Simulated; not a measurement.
# C3H8Cl3GeN: single points with varied inputs

Aim: run C3H8Cl3GeN under a spread of inputs, and see what each costs and gives.

Method: the settings change from run to run; program: unnamed code, Gaussian basis.

### Step 1. The geometry

The geometry comes from an earlier relaxation with PBE0-D4 in a triple-zeta def2 set; it is a stationary point, not always the lowest conformer.

SMILES `CC[N](C)[Ge]([Cl])([Cl])[Cl]`, 16 atoms, charge 0, spin multiplicity 1.

Atoms are counted from 1 here; the program's logs count them from 0.

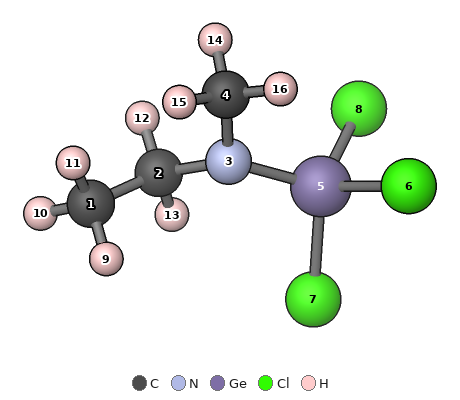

The structure; carbon dark grey, nitrogen light blue, germanium purple, chlorine green, hydrogen pink; atoms are numbered from 1 in the order of the file.

### Step 2. PBEsol/def2-mTZVP

This run has multiplicity 3, D3(BJ) dispersion, the search for lower states set to off.

Contents of in.yaml:

```yaml
crystal:
  periodic: [false, false, false]
  atoms:
    - {symbol: C, position_ang: [0.658208, -1.724605, -1.044584]}
    - {symbol: C, position_ang: [-0.076394, -0.398050, -0.980983]}
    - {symbol: N, position_ang: [0.031856, 0.234653, 0.328012]}
    - {symbol: C, position_ang: [-0.764770, -0.383908, 1.369928]}
    - {symbol: Ge, position_ang: [0.240725, 2.022371, 0.377901]}
    - {symbol: Cl, position_ang: [0.763715, 2.621376, 2.351084]}
    - {symbol: Cl, position_ang: [1.787160, 2.587705, -0.969666]}
    - {symbol: Cl, position_ang: [-1.506516, 3.139630, -0.174198]}
    - {symbol: H, position_ang: [1.714433, -1.587329, -0.805573]}
    - {symbol: H, position_ang: [0.581147, -2.146116, -2.049436]}
    - {symbol: H, position_ang: [0.241504, -2.455888, -0.349351]}
    - {symbol: H, position_ang: [-1.134583, -0.539583, -1.246211]}
    - {symbol: H, position_ang: [0.347529, 0.273820, -1.731992]}
    - {symbol: H, position_ang: [-1.833262, -0.416317, 1.115407]}
    - {symbol: H, position_ang: [-0.424026, -1.407762, 1.544100]}
    - {symbol: H, position_ang: [-0.649927, 0.157505, 2.309763]}
basis:
  gaussian: {orbitals: def2-mTZVP}
magnetization: {spin_polarized: true, initial_magnetization: 2}
hamiltonian: {xc: {name: PBEsol}, dispersion: d3bj}
scf: {lower_state_search: off}
```

On the command line:

```bash
dft run in.yaml --threads 4 --pin off --events-out ev --progress --plain --max-ram 41984MiB --backend cpu
```

Log:

```text
Functional definition: PBEsol
  name "PBEsol"
  cite "Perdew et al., Phys. Rev. Lett. 100, 136406 (2008) doi:10.1103/PhysRevLett.100.136406"
  cite "Perdew, Burke & Ernzerhof, Phys. Rev. Lett. 77, 3865 (1996) doi:10.1103/PhysRevLett.77.3865"
  parent pbesol
  exchange = pbesol_x
  correlation = pbesol_c
these checks for a lower state are left out or cut short: stability, starts, cluster_reference, orbital_swaps, neighbouring_geometries, increment
2072 factors; their error is unknown
mean field evaluation 1: about -98650.0201 eV, gradient 6.9e1 eV
mean field evaluation 2: about -98452.2139 eV, gradient 1.9e2 eV
mean field evaluation 4: about -98663.1375 eV, gradient 4.4e1 eV
mean field evaluation 8: about -98672.8570 eV, gradient 3.8e0 eV
mean field evaluation 16: about -98672.8581 eV, gradient 4.5e-2 eV
mean field evaluation 32: about -98672.8581 eV, gradient 1.3e-5 eV
mean field -98672.85808869 eV, -3626.1606518939 hartree, gradient 4.8e-6 eV, S^2 2.003006; 0 other end points of the search recorded, 0 dependent functions left out
reference -98672.85814159 eV, -3626.1606538381 hartree; 59, 57 occupied and 143, 145 virtual orbitals, 2072 factors
Total energy: -98673.10917828 eV, -3626.1698792661 hartree
Checks for a lower state left out: stability, starts, cluster_reference, orbital_swaps, neighbouring_geometries, increment
```

Run time: 3.7 s. Hardware: 4 threads of AMD EPYC 7R13, shared host.

⟨S²⟩ 2.003.

### Step 3. PBEsol/6-31G*

Set apart from the defaults: unrestricted orbitals, atoms shaken by 0.03 Å, finite nuclei.

Contents of in.yaml:

```yaml
crystal:
  periodic: [false, false, false]
  atoms:
    - {symbol: C, position_ang: [0.662212, -1.774432, -1.067600]}
    - {symbol: C, position_ang: [-0.088310, -0.397178, -1.006715]}
    - {symbol: N, position_ang: [0.052184, 0.191747, 0.324847]}
    - {symbol: C, position_ang: [-0.765750, -0.356543, 1.347293]}
    - {symbol: Ge, position_ang: [0.278993, 2.056618, 0.383382]}
    - {symbol: Cl, position_ang: [0.760801, 2.643017, 2.359577]}
    - {symbol: Cl, position_ang: [1.767203, 2.605225, -0.985566]}
    - {symbol: Cl, position_ang: [-1.484392, 3.100047, -0.197599]}
    - {symbol: H, position_ang: [1.730785, -1.581834, -0.775303]}
    - {symbol: H, position_ang: [0.592827, -2.112059, -2.050478]}
    - {symbol: H, position_ang: [0.297765, -2.452583, -0.334095]}
    - {symbol: H, position_ang: [-1.144939, -0.513732, -1.220800]}
    - {symbol: H, position_ang: [0.345533, 0.237650, -1.702890]}
    - {symbol: H, position_ang: [-1.856087, -0.452529, 1.051573]}
    - {symbol: H, position_ang: [-0.431358, -1.400484, 1.488493]}
    - {symbol: H, position_ang: [-0.657591, 0.153436, 2.345916]}
basis:
  gaussian: {orbitals: "6-31G*", nuclear_model: gaussian}
magnetization: {spin_polarized: true, initial_magnetization: 0}
hamiltonian: {xc: {name: PBEsol}}
output: {forces: true}
```

Launched as before.

Log:

```text
Functional definition: PBEsol
  name "PBEsol"
  cite "Perdew et al., Phys. Rev. Lett. 100, 136406 (2008) doi:10.1103/PhysRevLett.100.136406"
  cite "Perdew, Burke & Ernzerhof, Phys. Rev. Lett. 77, 3865 (1996) doi:10.1103/PhysRevLett.77.3865"
  parent pbesol
  exchange = pbesol_x
  correlation = pbesol_c
2073 factors; their error is unknown
mean field evaluation 1: about -98653.4482 eV, gradient 5.2e1 eV
mean field evaluation 2: about -98579.9208 eV, gradient 1.2e2 eV
mean field evaluation 4: about -98665.3249 eV, gradient 7.9e0 eV
mean field evaluation 8: about -98665.6030 eV, gradient 4.5e-2 eV
mean field evaluation 16: about -98665.4939 eV, gradient 4.5e-4 eV
mean field -98665.49392767 eV, -3625.8900239682 hartree, gradient 1.6e-5 eV, S^2 0.000000; 0 other end points of the search recorded, 0 dependent functions left out
the calculation of the forces begins
reference -98665.49396472 eV, -3625.8900253296 hartree; 58, 58 occupied and 110, 110 virtual orbitals, 2073 factors
Total energy: -98665.49396472 eV, -3625.8900253296 hartree
Atom 0 at     0.662212    -1.774432    -1.067600 Å, force     0.842892     3.042914     1.608267 eV/Å
Atom 1 at    -0.088310    -0.397178    -1.006715 Å, force     0.215943    -2.245498     2.442042 eV/Å
Atom 2 at     0.052184     0.191747     0.324847 Å, force     1.007794     2.157296    -0.345811 eV/Å
Atom 3 at    -0.765750    -0.356543     1.347293 Å, force    -0.882208    -0.916645     0.670721 eV/Å
Atom 4 at     0.278993     2.056618     0.383382 Å, force    -0.607483    -1.859757     0.066948 eV/Å
Atom 5 at     0.760801     2.643017     2.359577 Å, force     0.178115     0.136255     0.429713 eV/Å
Atom 6 at     1.767203     2.605225    -0.985566 Å, force     0.732165     0.233483    -0.515023 eV/Å
Atom 7 at    -1.484392     3.100047    -0.197599 Å, force    -0.602932     0.448265    -0.144782 eV/Å
Atom 8 at     1.730785    -1.581834    -0.775303 Å, force    -0.452839    -0.084046    -0.422347 eV/Å
Atom 9 at     0.592827    -2.112059    -2.050478 Å, force    -0.061190    -1.217597    -2.087387 eV/Å
Atom 10 at     0.297765    -2.452583    -0.334095 Å, force    -0.772296    -1.122949     0.669040 eV/Å
Atom 11 at    -1.144939    -0.513732    -1.220800 Å, force    -0.882472    -0.186489    -0.423499 eV/Å
Atom 12 at     0.345533     0.237650    -1.702890 Å, force     1.007355     1.617276    -1.818768 eV/Å
Atom 13 at    -1.856087    -0.452529     1.051573 Å, force     0.369270     0.364403     0.277715 eV/Å
Atom 14 at    -0.431358    -1.400484     1.488493 Å, force    -0.004898    -0.223454     0.318289 eV/Å
Atom 15 at    -0.657591     0.153436     2.345916 Å, force    -0.087216    -0.143456    -0.725119 eV/Å
Dipole moment:    -0.101104    -0.534286    -0.070513 e Å
```

It took 3.9 s on 4 threads of AMD EPYC 7R13, shared host.

Largest force 3.543 eV/Å, dipole 2.63 D, ⟨S²⟩ 0.000.

### Step 4. B2GP-PLYP/aug-cc-pVDZ

Set apart from the defaults: atoms shaken by 0.03 Å.

Contents of in.yaml:

```yaml
crystal:
  periodic: [false, false, false]
  atoms:
    - {symbol: C, position_ang: [0.686863, -1.719995, -1.064237]}
    - {symbol: C, position_ang: [-0.049570, -0.396322, -0.992256]}
    - {symbol: N, position_ang: [0.065810, 0.248294, 0.350009]}
    - {symbol: C, position_ang: [-0.745147, -0.373787, 1.373241]}
    - {symbol: Ge, position_ang: [0.228943, 2.012461, 0.355348]}
    - {symbol: Cl, position_ang: [0.748711, 2.663692, 2.342398]}
    - {symbol: Cl, position_ang: [1.738463, 2.634289, -0.959833]}
    - {symbol: Cl, position_ang: [-1.487214, 3.132916, -0.214029]}
    - {symbol: H, position_ang: [1.751081, -1.620470, -0.847328]}
    - {symbol: H, position_ang: [0.635739, -2.092931, -2.025902]}
    - {symbol: H, position_ang: [0.267307, -2.460125, -0.314041]}
    - {symbol: H, position_ang: [-1.126363, -0.530451, -1.237405]}
    - {symbol: H, position_ang: [0.373365, 0.282546, -1.724900]}
    - {symbol: H, position_ang: [-1.850823, -0.386047, 1.138682]}
    - {symbol: H, position_ang: [-0.470397, -1.425911, 1.536738]}
    - {symbol: H, position_ang: [-0.675914, 0.167517, 2.277407]}
basis:
  gaussian: {orbitals: aug-cc-pVDZ}
hamiltonian: {xc: {name: B2GP-PLYP}}
output: {forces: true}
```

On the command line:

```bash
dft run in.yaml --threads 4 --pin off --events-out ev --progress --plain --max-ram 41984MiB --backend cuda --devices 0, --max-vram 37GiB
```

Log:

```text
Functional definition: B2GP-PLYP
  name "B2GP-PLYP"
  cite "Karton, Tarnopolsky, Lamère, Schatz & Martin, J. Phys. Chem. A 112, 12868 (2008) doi:10.1021/jp801805p"
  cite "Becke, Phys. Rev. A 38, 3098 (1988) doi:10.1103/PhysRevA.38.3098"
  cite "Lee, Yang & Parr, Phys. Rev. B 37, 785 (1988) doi:10.1103/PhysRevB.37.785"
  parameter a = 0.65
  parameter c = 0.36
  exchange = (1 - a)*b88_x + a*exact_x
  correlation = (1 - c)*lyp_c + c*(mp2_os + mp2_ss)
2822 factors; integrals over basis functions are off by at most 7.8e-4 eV
mean field evaluation 1: about -98763.7980 eV, gradient 5.5e1 eV
mean field evaluation 2: about -98763.8730 eV, gradient 5.5e1 eV
mean field evaluation 4: about -98771.0789 eV, gradient 7.6e0 eV
mean field evaluation 8: about -98771.2070 eV, gradient 5.6e-1 eV
mean field evaluation 16: about -98771.2078 eV, gradient 2.5e-4 eV
mean field -98771.20784022 eV, -3629.7749385989 hartree, gradient 7.4e-6 eV, S^2 0.000000; 0 other end points of the search recorded, 0 dependent functions left out
28 core orbitals not correlated: weight in the atoms' cores, before any rotation towards them, 1.000 or more for the frozen orbitals, at most 0.000 for the correlated occupied ones
reference -98771.20803196 eV, -3629.7749456451 hartree; 30, 30 occupied and 223, 223 virtual orbitals, 2822 factors
second order -37.56679929 eV of doubles, -0.00000000 eV of singles
the calculation of the forces begins
Total energy: -98784.73207970 eV, -3630.2719452328 hartree
Atom 0 at     0.686863    -1.719995    -1.064237 Å, force    -0.173379     0.012117     3.054237 eV/Å
Atom 1 at    -0.049570    -0.396322    -0.992256 Å, force    -0.334792     0.190672     0.693565 eV/Å
Atom 2 at     0.065810     0.248294     0.350009 Å, force     0.028263    -1.307392    -0.876973 eV/Å
Atom 3 at    -0.745147    -0.373787     1.373241 Å, force    -1.510947    -0.844299    -0.846067 eV/Å
Atom 4 at     0.228943     2.012461     0.355348 Å, force     0.042214     0.594575     0.892880 eV/Å
Atom 5 at     0.748711     2.663692     2.342398 Å, force    -0.021698    -0.011127     0.069266 eV/Å
Atom 6 at     1.738463     2.634289    -0.959833 Å, force     0.823260     0.220179    -0.682146 eV/Å
Atom 7 at    -1.487214     3.132916    -0.214029 Å, force    -0.716972     0.341802    -0.174207 eV/Å
Atom 8 at     1.751081    -1.620470    -0.847328 Å, force     0.180638     0.294520     0.233630 eV/Å
Atom 9 at     0.635739    -2.092931    -2.025902 Å, force    -0.447092    -1.169984    -2.354674 eV/Å
Atom 10 at     0.267307    -2.460125    -0.314041 Å, force     0.369034     0.609567    -0.960183 eV/Å
Atom 11 at    -1.126363    -0.530451    -1.237405 Å, force     0.320347    -0.003988     0.028238 eV/Å
Atom 12 at     0.373365     0.282546    -1.724900 Å, force     0.121453     0.250819    -0.326889 eV/Å
Atom 13 at    -1.850823    -0.386047     1.138682 Å, force     0.705816     0.044422    -0.176903 eV/Å
Atom 14 at    -0.470397    -1.425911     1.536738 Å, force     0.232965     0.204224     0.041427 eV/Å
Atom 15 at    -0.675914     0.167517     2.277407 Å, force     0.380892     0.573894     1.384800 eV/Å
Dipole moment:    -0.135230    -0.626292    -0.142511 e Å
```

Wall time 8.5 s (1 × H100 (card shared with other runs) with 4 threads of AMD EPYC 7R13, shared host); peak host memory 2.2 GiB.

Largest force 3.059 eV/Å, dipole 3.15 D.

### Step 5. BHLYP/cc-pVTZ-DK

This run has atoms shaken by 0.03 Å.

Contents of in.yaml:

```yaml
crystal:
  periodic: [false, false, false]
  atoms:
    - {symbol: C, position_ang: [0.612353, -1.756759, -1.032656]}
    - {symbol: C, position_ang: [-0.110376, -0.394259, -0.978231]}
    - {symbol: N, position_ang: [0.032874, 0.160429, 0.338347]}
    - {symbol: C, position_ang: [-0.729818, -0.374177, 1.457283]}
    - {symbol: Ge, position_ang: [0.256653, 2.036551, 0.327656]}
    - {symbol: Cl, position_ang: [0.752970, 2.639710, 2.375503]}
    - {symbol: Cl, position_ang: [1.786210, 2.583395, -0.954452]}
    - {symbol: Cl, position_ang: [-1.507637, 3.181807, -0.194799]}
    - {symbol: H, position_ang: [1.705472, -1.584488, -0.838126]}
    - {symbol: H, position_ang: [0.566395, -2.194450, -2.013902]}
    - {symbol: H, position_ang: [0.223735, -2.488150, -0.364784]}
    - {symbol: H, position_ang: [-1.151623, -0.566824, -1.231415]}
    - {symbol: H, position_ang: [0.408540, 0.304411, -1.700866]}
    - {symbol: H, position_ang: [-1.809291, -0.389293, 1.126412]}
    - {symbol: H, position_ang: [-0.390225, -1.483524, 1.505809]}
    - {symbol: H, position_ang: [-0.612055, 0.173539, 2.233259]}
basis:
  gaussian: {orbitals: cc-pVTZ-DK}
hamiltonian: {xc: {name: BHLYP}}
output: {forces: true}
```

Same command.

Log:

```text
Functional definition: BHLYP
  name "BHLYP"
  cite "Becke, J. Chem. Phys. 98, 1372 (1993) doi:10.1063/1.464304"
  cite "Becke, Phys. Rev. A 38, 3098 (1988) doi:10.1103/PhysRevA.38.3098"
  cite "Lee, Yang & Parr, Phys. Rev. B 37, 785 (1988) doi:10.1103/PhysRevB.37.785"
  parameter a = 0.5
  exchange = (1 - a)*b88_x + a*exact_x
  correlation = lyp_c
2752 factors; their error is unknown
mean field evaluation 1: about -99522.4869 eV, gradient 6.0e1 eV
mean field evaluation 2: about -99519.4653 eV, gradient 7.1e1 eV
mean field evaluation 4: about -99530.3572 eV, gradient 3.4e0 eV
mean field evaluation 8: about -99530.3793 eV, gradient 8.5e-2 eV
mean field evaluation 16: about -99531.3993 eV, gradient 1.0e-3 eV
mean field -99531.39928071 eV, -3657.7114587606 hartree, gradient 2.0e-5 eV, S^2 0.000000; 0 other end points of the search recorded, 0 dependent functions left out
the calculation of the forces begins
reference -99531.39952648 eV, -3657.7114677926 hartree; 58, 58 occupied and 319, 319 virtual orbitals, 2752 factors
Total energy: -99531.39952648 eV, -3657.7114677926 hartree
Relativity: scalar
Atom 0 at     0.612353    -1.756759    -1.032656 Å, force     1.611840     1.108209    -0.585235 eV/Å
Atom 1 at    -0.110376    -0.394259    -0.978231 Å, force     1.056870    -0.829152    -0.388353 eV/Å
Atom 2 at     0.032874     0.160429     0.338347 Å, force     0.821290     3.309227     0.492802 eV/Å
Atom 3 at    -0.729818    -0.374177     1.457283 Å, force    -1.513251    -5.588402    -7.325252 eV/Å
Atom 4 at     0.256653     2.036551     0.327656 Å, force    -1.072027    -1.604728     1.607742 eV/Å
Atom 5 at     0.752970     2.639710     2.375503 Å, force    -0.156019    -0.215052    -0.812119 eV/Å
Atom 6 at     1.786210     2.583395    -0.954452 Å, force     0.741625     0.288105    -0.626401 eV/Å
Atom 7 at    -1.507637     3.181807    -0.194799 Å, force     0.293437    -0.226496     0.029233 eV/Å
Atom 8 at     1.705472    -1.584488    -0.838126 Å, force    -1.236092    -0.322672     0.068055 eV/Å
Atom 9 at     0.566395    -2.194450    -2.013902 Å, force    -0.204542     0.011073    -0.380383 eV/Å
Atom 10 at     0.223735    -2.488150    -0.364784 Å, force    -0.217190    -0.225493     0.591518 eV/Å
Atom 11 at    -1.151623    -0.566824    -1.231415 Å, force    -0.135771     0.403695    -0.289217 eV/Å
Atom 12 at     0.408540     0.304411    -1.700866 Å, force    -1.033060    -1.047505     0.699524 eV/Å
Atom 13 at    -1.809291    -0.389293     1.126412 Å, force     0.878359    -0.120064     0.869246 eV/Å
Atom 14 at    -0.390225    -1.483524     1.505809 Å, force    -0.748069     2.107968     0.802588 eV/Å
Atom 15 at    -0.612055     0.173539     2.233259 Å, force     0.912599     2.951287     5.246251 eV/Å
Dipole moment:    -0.087381    -0.532695    -0.171634 e Å
```

It took 3.8 s on 1 × H100 (card shared with other runs) with 4 threads of AMD EPYC 7R13, shared host; peak host memory 1.1 GiB.

Largest force 9.337 eV/Å, dipole 2.72 D.

### Step 6. wPBEh/aug-pcseg-2

This run has unrestricted orbitals, atoms shaken by 0.08 Å.

Contents of in.yaml:

```yaml
crystal:
  periodic: [false, false, false]
  atoms:
    - {symbol: C, position_ang: [0.625995, -1.773668, -0.981283]}
    - {symbol: C, position_ang: [-0.090154, -0.332349, -1.031053]}
    - {symbol: N, position_ang: [0.083473, 0.169225, 0.324985]}
    - {symbol: C, position_ang: [-0.823769, -0.380156, 1.339733]}
    - {symbol: Ge, position_ang: [0.133418, 1.967118, 0.426372]}
    - {symbol: Cl, position_ang: [0.915207, 2.570003, 2.373627]}
    - {symbol: Cl, position_ang: [1.629329, 2.562776, -0.981386]}
    - {symbol: Cl, position_ang: [-1.335643, 3.012078, -0.101051]}
    - {symbol: H, position_ang: [1.766610, -1.526887, -0.805542]}
    - {symbol: H, position_ang: [0.577059, -2.100059, -2.139219]}
    - {symbol: H, position_ang: [0.391296, -2.454266, -0.355113]}
    - {symbol: H, position_ang: [-1.178647, -0.528766, -1.333435]}
    - {symbol: H, position_ang: [0.255925, 0.216795, -1.637663]}
    - {symbol: H, position_ang: [-1.910074, -0.351532, 1.130060]}
    - {symbol: H, position_ang: [-0.395420, -1.511949, 1.656769]}
    - {symbol: H, position_ang: [-0.603543, 0.114948, 2.227446]}
basis:
  gaussian: {orbitals: aug-pcseg-2}
magnetization: {spin_polarized: true, initial_magnetization: 0}
hamiltonian: {xc: {name: wPBEh}}
```

The command is unchanged.

Log:

```text
Functional definition: wPBEh
  name "wPBEh"
  cite "Heyd, Scuseria & Ernzerhof, J. Chem. Phys. 118, 8207 (2003) doi:10.1063/1.1564060"
  cite "Krukau, Vydrov, Izmaylov & Scuseria, J. Chem. Phys. 125, 224106 (2006) doi:10.1063/1.2404663"
  cite "Heyd & Scuseria, J. Chem. Phys. 120, 7274 (2004) doi:10.1063/1.1668634"
  cite "Ernzerhof & Perdew, J. Chem. Phys. 109, 3313 (1998) doi:10.1063/1.476928"
  cite "Perdew, Burke & Ernzerhof, Phys. Rev. Lett. 77, 3865 (1996) doi:10.1103/PhysRevLett.77.3865"
  parent pbe
  parameter a = 0.25
  parameter omega = 0.11/bohr
  exchange = wpbe_x - a*pbe_x_sr(omega) + a*exact_x_sr(omega)
  correlation = pbe_c
2792 factors; their error is unknown
226 factors; integrals over basis functions are off by at most 1.4e-6 eV
mean field evaluation 1: about -98784.0025 eV, gradient 5.7e1 eV
mean field evaluation 2: about -98740.8424 eV, gradient 1.1e2 eV
mean field evaluation 4: about -98798.7614 eV, gradient 8.3e0 eV
mean field evaluation 8: about -98799.0438 eV, gradient 3.0e-1 eV
mean field evaluation 16: about -98799.4938 eV, gradient 6.2e-3 eV
mean field -98799.49380607 eV, -3630.8144286710 hartree, gradient 1.9e-5 eV, S^2 0.000000; 0 other end points of the search recorded, 0 dependent functions left out
reference -98799.49389747 eV, -3630.8144320298 hartree; 58, 58 occupied and 519, 519 virtual orbitals, 2792 factors
Total energy: -98799.49389747 eV, -3630.8144320298 hartree
```

It took 8 s on 1 × H100 (card shared with other runs) with 4 threads of AMD EPYC 7R13, shared host; peak host memory 1.3 GiB.

⟨S²⟩ 0.000.

(Continued in part 2 of 2.)
